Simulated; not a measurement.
# H6N2SSi: a spread of methods and bases

Aim: run H6N2SSi under a spread of inputs, and see what each costs and gives.

The runs use an electronic-structure code, Gaussian basis; the settings change from run to run.

### 1 The molecule

An earlier PBE0-D4 in a triple-zeta def2 set relaxation fixed the geometry.

SMILES `N[SiH](N)S`, 10 atoms, charge 0, spin multiplicity 1.

Atoms are counted from 1 here; the program's logs count them from 0.

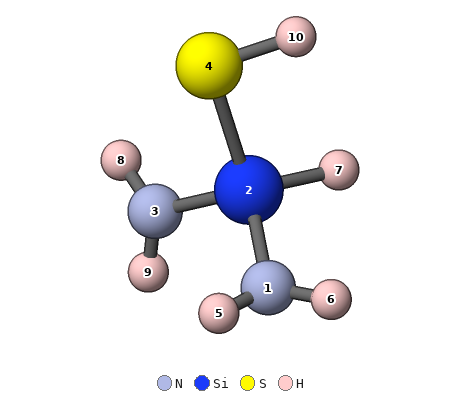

The geometry (nitrogen light blue, silicon blue, sulfur yellow, hydrogen pink); atoms are numbered from 1 in the order of the file.

### 2 wPBEh/def2-TZVPP

This run has charge +1, multiplicity 2, high accuracy.

Input file in.yaml:

```yaml
crystal:
  periodic: [false, false, false]
  atoms:
    - {symbol: N, position_ang: [-1.389225, 0.684836, -0.100346]}
    - {symbol: Si, position_ang: [0.192848, 0.121849, 0.207241]}
    - {symbol: N, position_ang: [0.087520, -1.576487, 0.286707]}
    - {symbol: S, position_ang: [1.732806, 0.404848, -1.267389]}
    - {symbol: H, position_ang: [-1.890326, 0.373164, -0.917522]}
    - {symbol: H, position_ang: [-1.632188, 1.632084, 0.140224]}
    - {symbol: H, position_ang: [0.626063, 0.890053, 1.406151]}
    - {symbol: H, position_ang: [0.909433, -2.154422, 0.245016]}
    - {symbol: H, position_ang: [-0.674603, -2.017720, 0.773932]}
    - {symbol: H, position_ang: [2.120771, 1.590496, -0.771213]}
basis:
  gaussian: {orbitals: def2-TZVPP}
total_charge: 1
magnetization: {spin_polarized: true, initial_magnetization: 1}
hamiltonian: {xc: {name: wPBEh}}
accuracy: high
```

Run with:

```
$ dft run in.yaml --threads 2 --pin off --events-out ev --progress --plain --max-ram 4352MiB
```

Standard output:

```text
Functional definition: wPBEh
  name "wPBEh"
  cite "Heyd, Scuseria & Ernzerhof, J. Chem. Phys. 118, 8207 (2003) doi:10.1063/1.1564060"
  cite "Krukau, Vydrov, Izmaylov & Scuseria, J. Chem. Phys. 125, 224106 (2006) doi:10.1063/1.2404663"
  cite "Heyd & Scuseria, J. Chem. Phys. 120, 7274 (2004) doi:10.1063/1.1668634"
  cite "Ernzerhof & Perdew, J. Chem. Phys. 109, 3313 (1998) doi:10.1063/1.476928"
  cite "Perdew, Burke & Ernzerhof, Phys. Rev. Lett. 77, 3865 (1996) doi:10.1103/PhysRevLett.77.3865"
  parent pbe
  parameter a = 0.25
  parameter omega = 0.11/bohr
  exchange = wpbe_x - a*pbe_x_sr(omega) + a*exact_x_sr(omega)
  correlation = pbe_c
4043 factors; integrals over basis functions are off by at most 6.8e-8 eV
110 factors; integrals over basis functions are off by at most 2.2e-9 eV
mean field evaluation 1: about -21754.6623 eV, gradient 7.6e1 eV
mean field evaluation 2: about -21623.6520 eV, gradient 1.5e2 eV
mean field evaluation 4: about -21773.1770 eV, gradient 2.4e1 eV
mean field evaluation 8: about -21776.9341 eV, gradient 1.7e0 eV
mean field evaluation 16: about -21777.0219 eV, gradient 2.4e-1 eV
mean field evaluation 32: about -21777.0415 eV, gradient 6.7e-6 eV
mean field -21777.04145575 eV, -800.2915124898 hartree, gradient 5.9e-8 eV, S^2 0.762253; 5 other end points of the search recorded, 0 dependent functions left out
reference -21777.04145969 eV, -800.2915126346 hartree; 25, 24 occupied and 205, 206 virtual orbitals, 4043 factors
Total energy: -21777.04145969 eV, -800.2915126346 hartree
```

Run time: 75 s. Hardware: 2 threads of Arm Neoverse V1, shared host; peak memory 1.8 GiB.

⟨S²⟩ 0.762.

### 3 PBE0/STO-3G

This run has D3(BJ) with three-body dispersion.

Edit in.yaml of step 2 so:

```diff
@@ -14,6 +14,4 @@
 basis:
-  gaussian: {orbitals: def2-TZVPP}
-total_charge: 1
-magnetization: {spin_polarized: true, initial_magnetization: 1}
-hamiltonian: {xc: {name: wPBEh}}
-accuracy: high
+  gaussian: {orbitals: STO-3G}
+hamiltonian: {xc: {name: PBE0}, dispersion: d3bjatm}
+output: {forces: true}
```

Launched as before.

Standard output, shortened:

```text
Functional definition: PBE0
  name "PBE0"
  cite "Adamo & Barone, J. Chem. Phys. 110, 6158 (1999) doi:10.1063/1.478522"
  cite "Perdew, Burke & Ernzerhof, Phys. Rev. Lett. 77, 3865 (1996) doi:10.1103/PhysRevLett.77.3865"
  parent pbe
[...]
411 factors; integrals over basis functions are off by at most 4.0e-5 eV
[...]
mean field -21530.54838350 eV, -791.2330591637 hartree, gradient 5.1e-6 eV, S^2 0.000000; 0 other end points of the search recorded, 0 dependent functions left out
[...]
reference -21530.54840201 eV, -791.2330598440 hartree; 25, 25 occupied and 9, 9 virtual orbitals, 411 factors
Total energy: -21530.75039184 eV, -791.2404828333 hartree
Atom 0 at    -1.389225     0.684836    -0.100346 Å, force     0.578104    -0.734142     0.755712 eV/Å
Atom 1 at     0.192848     0.121849     0.207241 Å, force     1.194210     0.726553     0.189792 eV/Å
Atom 2 at     0.087520    -1.576487     0.286707 Å, force    -0.293574     0.905538    -0.452943 eV/Å
Atom 3 at     1.732806     0.404848    -1.267389 Å, force    -0.384197    -0.266918     0.099612 eV/Å
Atom 4 at    -1.890326     0.373164    -0.917522 Å, force    -0.623650    -0.304426    -1.009998 eV/Å
Atom 5 at    -1.632188     1.632084     0.140224 Å, force    -0.356070     1.199593     0.204584 eV/Å
Atom 6 at     0.626063     0.890053     1.406151 Å, force    -0.327405    -0.471764    -0.531729 eV/Å
Atom 7 at     0.909433    -2.154422     0.245016 Å, force     0.957262    -0.734763    -0.009989 eV/Å
Atom 8 at    -0.674603    -2.017720     0.773932 Å, force    -0.825708    -0.616477     0.632111 eV/Å
Atom 9 at     2.120771     1.590496    -0.771213 Å, force     0.081028     0.296807     0.122849 eV/Å
Dipole moment:    -0.141562     0.120690     0.201631 e Å
```

It took 0.9 s on 2 threads of Arm Neoverse V1, shared host.

Largest force 1.411 eV/Å, dipole 1.32 D.

### 4 B97M-V/aug-pcseg-2

Options: atoms shaken by 0.15 Å, finite nuclei.

Input file in.yaml:

```yaml
crystal:
  periodic: [false, false, false]
  atoms:
    - {symbol: N, position_ang: [-1.423750, 0.593639, -0.059166]}
    - {symbol: Si, position_ang: [0.160100, 0.142920, 0.193777]}
    - {symbol: N, position_ang: [-0.051358, -1.374028, 0.516706]}
    - {symbol: S, position_ang: [1.833735, 0.444028, -1.307023]}
    - {symbol: H, position_ang: [-1.696168, 0.320250, -1.167666]}
    - {symbol: H, position_ang: [-1.712576, 1.477010, 0.124357]}
    - {symbol: H, position_ang: [0.569076, 0.509272, 1.348221]}
    - {symbol: H, position_ang: [1.081184, -2.122966, -0.043034]}
    - {symbol: H, position_ang: [-1.030479, -1.976454, 0.874419]}
    - {symbol: H, position_ang: [2.350072, 1.589305, -0.731711]}
basis:
  gaussian: {orbitals: aug-pcseg-2, nuclear_model: gaussian}
hamiltonian: {xc: {name: B97M-V}}
output: {forces: true}
```

The command is unchanged.

Standard output, shortened:

```text
Functional definition: B97M-V
  name "B97M-V"
  cite "Mardirossian & Head-Gordon, J. Chem. Phys. 142, 074111 (2015) doi:10.1063/1.4907719"
  cite "Becke, J. Chem. Phys. 107, 8554 (1997) doi:10.1063/1.475007"
  cite "Vydrov & Van Voorhis, J. Chem. Phys. 133, 244103 (2010) doi:10.1063/1.3521275"
  # Of w^i u^j: cxij and so on, Table III.
[...]
  gx(w, u) = cx00 + cx01*u + cx02*u^2 + (cx10 + cx11*u)*w
  gss(w, u) = css00 + css02*u^2 + css10*w + (css32*w^3 + css42*w^4)*u^2
  gos(w, u) = cos00 + cos01*u + cos03*u^3 + cos10*w + cos32*w^3*u^2
[...]
      + integral(e_c_pw_mod_opposite_spin*gos(b97_w_opposite, b97_u_opposite)) + vv10(b, c)
1398 factors; their error is unknown
[...]
mean field -21785.26725984 eV, -800.5938052146 hartree, gradient 3.0e-5 eV, S^2 0.000000; 0 other end points of the search recorded, 0 dependent functions left out
[...]
Atom 0 at    -1.423750     0.593639    -0.059166 Å, force    -1.153696    -2.680734    -5.238039 eV/Å
Atom 1 at     0.160100     0.142920     0.193777 Å, force     0.606911     2.202812    -4.546944 eV/Å
Atom 2 at    -0.051358    -1.374028     0.516706 Å, force     0.192414   -11.184483    -0.419438 eV/Å
Atom 3 at     1.833735     0.444028    -1.307023 Å, force    -0.637248     0.545968     0.970840 eV/Å
Atom 4 at    -1.696168     0.320250    -1.167666 Å, force     0.661651     1.165001     4.185755 eV/Å
Atom 5 at    -1.712576     1.477010     0.124357 Å, force    -1.196469     3.110492     0.328563 eV/Å
Atom 6 at     0.569076     0.509272     1.348221 Å, force     2.039886     3.195641     4.660277 eV/Å
Atom 7 at     1.081184    -2.122966    -0.043034 Å, force    -4.455273     2.194735     2.311456 eV/Å
Atom 8 at    -1.030479    -1.976454     0.874419 Å, force     4.427397     2.297897    -1.963789 eV/Å
Atom 9 at     2.350072     1.589305    -0.731711 Å, force    -0.485572    -0.847330    -0.288681 eV/Å
Dipole moment:    -0.315325     0.054827     0.005283 e Å
```

Wall time 35 s (2 threads of Arm Neoverse V1, shared host); peak memory 0.61 GiB.

Largest force 11.194 eV/Å, dipole 1.54 D.

### 5 wB97X-V/def2-TZVP

This run has charge -1, multiplicity 2, coordinates scaled by 1.05.

Input file in.yaml:

```yaml
crystal:
  periodic: [false, false, false]
  atoms:
    - {symbol: N, position_ang: [-1.458686, 0.719077, -0.105364]}
    - {symbol: Si, position_ang: [0.202491, 0.127942, 0.217603]}
    - {symbol: N, position_ang: [0.091896, -1.655311, 0.301042]}
    - {symbol: S, position_ang: [1.819446, 0.425090, -1.330758]}
    - {symbol: H, position_ang: [-1.984842, 0.391822, -0.963399]}
    - {symbol: H, position_ang: [-1.713798, 1.713688, 0.147236]}
    - {symbol: H, position_ang: [0.657366, 0.934556, 1.476458]}
    - {symbol: H, position_ang: [0.954905, -2.262143, 0.257266]}
    - {symbol: H, position_ang: [-0.708333, -2.118606, 0.812629]}
    - {symbol: H, position_ang: [2.226810, 1.670020, -0.809774]}
basis:
  gaussian: {orbitals: def2-TZVP}
total_charge: -1
magnetization: {spin_polarized: true, initial_magnetization: 1}
hamiltonian: {xc: {name: wB97X-V}}
output: {forces: true}
```

Same command.

Standard output, shortened:

```text
Functional definition: wB97X-V
  name "wB97X-V"
  cite "Mardirossian & Head-Gordon, Phys. Chem. Chem. Phys. 16, 9904 (2014) doi:10.1039/C3CP54374A"
  cite "Becke, J. Chem. Phys. 107, 8554 (1997) doi:10.1063/1.475007"
  cite "Vydrov & Van Voorhis, J. Chem. Phys. 133, 244103 (2010) doi:10.1063/1.3521275"
[...]
      + integral(e_c_pw_opposite_spin*poly(b97_u_opposite, cos0, cos1)) + vv10(b, c)
1097 factors; their error is unknown
282 factors; integrals over basis functions are off by at most 1.2e-5 eV
[...]
mean field -21788.71770301 eV, -800.7206066623 hartree, gradient 7.5e-6 eV, S^2 0.753446; 6 other end points of the search recorded, 0 dependent functions left out
[...]
reference -21788.71770380 eV, -800.7206066915 hartree; 26, 25 occupied and 146, 147 virtual orbitals, 1097 factors
Total energy: -21788.71770380 eV, -800.7206066915 hartree
Atom 0 at    -1.458686     0.719077    -0.105364 Å, force    -0.066014     0.255242    -0.339557 eV/Å
Atom 1 at     0.202491     0.127942     0.217603 Å, force     0.428452    -0.589095    -1.748378 eV/Å
Atom 2 at     0.091896    -1.655311     0.301042 Å, force    -0.186735    -0.200809     0.860619 eV/Å
Atom 3 at     1.819446     0.425090    -1.330758 Å, force    -2.143662    -1.620407     1.020594 eV/Å
Atom 4 at    -1.984842     0.391822    -0.963399 Å, force     1.153503     0.570048     1.355245 eV/Å
Atom 5 at    -1.713798     1.713688     0.147236 Å, force     0.534122    -1.322316    -0.424326 eV/Å
Atom 6 at     0.657366     0.934556     1.476458 Å, force    -0.438049    -0.593870    -0.773782 eV/Å
Atom 7 at     0.954905    -2.262143     0.257266 Å, force    -1.165077     1.066345     0.000193 eV/Å
Atom 8 at    -0.708333    -2.118606     0.812629 Å, force     1.240883     0.777958    -0.575617 eV/Å
Atom 9 at     2.226810     1.670020    -0.809774 Å, force     0.642577     1.656902     0.625009 eV/Å
Dipole moment:    -0.577758    -0.278735     0.327449 e Å
```

Run time: 75 s. Hardware: 2 threads of Arm Neoverse V1, shared host; peak memory 0.89 GiB.

Largest force 2.874 eV/Å, ⟨S²⟩ 0.753.

### 6 PBE0-DH/cc-pVDZ

Set apart from the defaults: density fitting with def2-universal-jkfit, relativity set to scalar.

Input file in.yaml:

```yaml
crystal:
  periodic: [false, false, false]
  atoms:
    - {symbol: N, position_ang: [-1.389225, 0.684836, -0.100346]}
    - {symbol: Si, position_ang: [0.192848, 0.121849, 0.207241]}
    - {symbol: N, position_ang: [0.087520, -1.576487, 0.286707]}
    - {symbol: S, position_ang: [1.732806, 0.404848, -1.267389]}
    - {symbol: H, position_ang: [-1.890326, 0.373164, -0.917522]}
    - {symbol: H, position_ang: [-1.632188, 1.632084, 0.140224]}
    - {symbol: H, position_ang: [0.626063, 0.890053, 1.406151]}
    - {symbol: H, position_ang: [0.909433, -2.154422, 0.245016]}
    - {symbol: H, position_ang: [-0.674603, -2.017720, 0.773932]}
    - {symbol: H, position_ang: [2.120771, 1.590496, -0.771213]}
basis:
  gaussian: {orbitals: cc-pVDZ, fitting: {mean_field: def2-universal-jkfit}}
hamiltonian: {xc: {name: PBE0-DH}, pseudopotentials: {relativity: scalar}}
output: {forces: true}
```

The command is unchanged.

Standard output, shortened:

```text
Functional definition: PBE0-DH
  name "PBE0-DH"
  cite "Brémond & Adamo, J. Chem. Phys. 135, 024106 (2011) doi:10.1063/1.3604569"
  cite "Perdew, Burke & Ernzerhof, Phys. Rev. Lett. 77, 3865 (1996) doi:10.1103/PhysRevLett.77.3865"
[...]
518 factors; integrals over basis functions are off by at most 3.3e-1 eV
[...]
mean field -21821.04729997 eV, -801.9086974368 hartree, gradient 1.8e-6 eV, S^2 0.000000; 0 other end points of the search recorded, 0 dependent functions left out
12 core orbitals not correlated: weight in the atoms' cores, before any rotation towards them, 1.000 or more for the frozen orbitals, at most 0.000 for the correlated occupied ones
reference -21821.04731741 eV, -801.9086980776 hartree; 13, 13 occupied and 69, 69 virtual orbitals, 518 factors
second order -19.39352725 eV of doubles, -0.00000000 eV of singles
[...]
Total energy: -21823.47150831 eV, -801.9977854502 hartree
Relativity: scalar
Atom 0 at    -1.389225     0.684836    -0.100346 Å, force    -0.411268     0.019307     0.089165 eV/Å
Atom 1 at     0.192848     0.121849     0.207241 Å, force     0.295900     0.230423     0.156238 eV/Å
Atom 2 at     0.087520    -1.576487     0.286707 Å, force    -0.073857    -0.377882    -0.162364 eV/Å
Atom 3 at     1.732806     0.404848    -1.267389 Å, force     0.112919    -0.089269    -0.198379 eV/Å
Atom 4 at    -1.890326     0.373164    -0.917522 Å, force    -0.042768    -0.012038    -0.148215 eV/Å
Atom 5 at    -1.632188     1.632084     0.140224 Å, force    -0.014453     0.157422    -0.010337 eV/Å
Atom 6 at     0.626063     0.890053     1.406151 Å, force     0.038101     0.078586     0.079398 eV/Å
Atom 7 at     0.909433    -2.154422     0.245016 Å, force     0.138038    -0.086280     0.033819 eV/Å
Atom 8 at    -0.674603    -2.017720     0.773932 Å, force    -0.097367    -0.057801     0.114915 eV/Å
Atom 9 at     2.120771     1.590496    -0.771213 Å, force     0.054755     0.137532     0.045760 eV/Å
Dipole moment:    -0.304234     0.026011     0.197256 e Å
```

Run time: 4.9 s. Hardware: 2 threads of Arm Neoverse V1, shared host.

Largest force 0.421 eV/Å, dipole 1.75 D.

### 7 wB97X/ANO-RCC-VTZP

Edit in.yaml of step 6 so:

```diff
@@ -14,4 +14,4 @@
 basis:
-  gaussian: {orbitals: cc-pVDZ, fitting: {mean_field: def2-universal-jkfit}}
-hamiltonian: {xc: {name: PBE0-DH}, pseudopotentials: {relativity: scalar}}
+  gaussian: {orbitals: ANO-RCC-VTZP}
+hamiltonian: {xc: {name: wB97X}}
 output: {forces: true}
```

Launched as before.

Standard output, shortened:

```text
Functional definition: wB97X
  name "wB97X"
  cite "Chai & Head-Gordon, J. Chem. Phys. 128, 084106 (2008) doi:10.1063/1.2834918"
  cite "Becke, J. Chem. Phys. 107, 8554 (1997) doi:10.1063/1.475007"
[...]
  # The coefficients of nought are those of the uniform gas.
[...]
      + exact_x_lr(omega)
[...]
      + integral(e_c_pw_opposite_spin*poly(b97_u_opposite, 1, cos1, cos2, cos3, cos4))
1516 factors; their error is unknown
399 factors; integrals over basis functions are off by at most 1.3e-5 eV
[...]
mean field -21842.95144613 eV, -802.7136599611 hartree, gradient 1.7e-5 eV, S^2 0.000000; 0 other end points of the search recorded, 0 dependent functions left out
[...]
reference -21842.95139508 eV, -802.7136580851 hartree; 25, 25 occupied and 187, 187 virtual orbitals, 1516 factors
Total energy: -21842.95139508 eV, -802.7136580851 hartree
Relativity: scalar
Atom 0 at    -1.389225     0.684836    -0.100346 Å, force    -0.095880     0.097287    -0.095214 eV/Å
Atom 1 at     0.192848     0.121849     0.207241 Å, force     0.090252     0.082935     0.076570 eV/Å
Atom 2 at     0.087520    -1.576487     0.286707 Å, force     0.005821    -0.146590     0.065356 eV/Å
Atom 3 at     1.732806     0.404848    -1.267389 Å, force     0.009407     0.136843     0.075518 eV/Å
Atom 4 at    -1.890326     0.373164    -0.917522 Å, force     0.018081     0.027235     0.065877 eV/Å
Atom 5 at    -1.632188     1.632084     0.140224 Å, force    -0.003215    -0.067459    -0.020706 eV/Å
Atom 6 at     0.626063     0.890053     1.406151 Å, force    -0.006743    -0.056919    -0.065615 eV/Å
Atom 7 at     0.909433    -2.154422     0.245016 Å, force    -0.060618     0.012994     0.001330 eV/Å
Atom 8 at    -0.674603    -2.017720     0.773932 Å, force     0.059633     0.013502    -0.036284 eV/Å
Atom 9 at     2.120771     1.590496    -0.771213 Å, force    -0.016737    -0.099828    -0.066832 eV/Å
Dipole moment:    -0.264339     0.018898     0.180165 e Å
```

Wall time 34 s (2 threads of Arm Neoverse V1, shared host); peak memory 0.93 GiB.

Largest force 0.167 eV/Å, dipole 1.54 D.

### 8 r2SCAN0/def2-mTZVPP

Set apart from the defaults: atoms shaken by 0.15 Å, finite nuclei.

Input file in.yaml:

```yaml
crystal:
  periodic: [false, false, false]
  atoms:
    - {symbol: N, position_ang: [-1.414065, 0.774858, -0.054439]}
    - {symbol: Si, position_ang: [0.191302, -0.201748, 0.119187]}
    - {symbol: N, position_ang: [0.096117, -1.771327, 0.428310]}
    - {symbol: S, position_ang: [1.684720, 0.476058, -1.015911]}
    - {symbol: H, position_ang: [-1.872581, 0.528273, -1.083317]}
    - {symbol: H, position_ang: [-1.573591, 1.466746, 0.344158]}
    - {symbol: H, position_ang: [0.513413, 0.853228, 1.401166]}
    - {symbol: H, position_ang: [0.966666, -2.396579, 0.232583]}
    - {symbol: H, position_ang: [-0.531733, -2.124828, 0.538779]}
    - {symbol: H, position_ang: [2.222077, 1.484406, -0.869866]}
basis:
  gaussian: {orbitals: def2-mTZVPP, nuclear_model: gaussian}
hamiltonian: {xc: {name: r2SCAN0}}
output: {forces: true}
```

Launched as before.

Standard output, shortened:

```text
Functional definition: r2SCAN0
  name "r2SCAN0"
  cite "Bursch, Neugebauer, Ehlert & Grimme, J. Chem. Phys. 156, 134105 (2022) doi:10.1063/5.0086040"
  cite "Furness, Kaplan, Ning, Perdew & Sun, J. Phys. Chem. Lett. 11, 8208 (2020) doi:10.1021/acs.jpclett.0c02405"
  cite "Furness, Kaplan, Ning, Perdew & Sun, J. Phys. Chem. Lett. 11, 9248 (2020) doi:10.1021/acs.jpclett.0c03077"
  parent r2scan
[...]
1168 factors; their error is unknown
[...]
mean field -21782.93291363 eV, -800.5080195736 hartree, gradient 5.5e-5 eV, S^2 0.000000; 0 other end points of the search recorded, 0 dependent functions left out
[...]
reference -21782.93292103 eV, -800.5080198455 hartree; 25, 25 occupied and 107, 107 virtual orbitals, 1168 factors
Total energy: -21782.93292103 eV, -800.5080198455 hartree
Atom 0 at    -1.414065     0.774858    -0.054439 Å, force     4.132596   -19.467701   -13.061146 eV/Å
Atom 1 at     0.191302    -0.201748     0.119187 Å, force    -3.509008     9.069404     5.086903 eV/Å
Atom 2 at     0.096117    -1.771327     0.428310 Å, force    31.609384    12.087907    -6.220362 eV/Å
Atom 3 at     1.684720     0.476058    -1.015911 Å, force    -1.049002    -8.590586    -5.077326 eV/Å
Atom 4 at    -1.872581     0.528273    -1.083317 Å, force     1.140961     1.821138     4.164689 eV/Å
Atom 5 at    -1.573591     1.466746     0.344158 Å, force    -3.270186    14.606341     7.948373 eV/Å
Atom 6 at     0.513413     0.853228     1.401166 Å, force    -0.181835    -1.888881    -1.023237 eV/Å
Atom 7 at     0.966666    -2.396579     0.232583 Å, force    -2.672945     1.686756     0.627861 eV/Å
Atom 8 at    -0.531733    -2.124828     0.538779 Å, force   -29.197413   -16.873611     5.253578 eV/Å
Atom 9 at     2.222077     1.484406    -0.869866 Å, force     2.997447     7.549233     2.300668 eV/Å
Dipole moment:    -0.002392    -0.386744    -0.173723 e Å
```

Wall time 6 s (2 threads of Arm Neoverse V1, shared host).

Largest force 34.409 eV/Å, dipole 2.04 D.

[end of part 1 of 2]
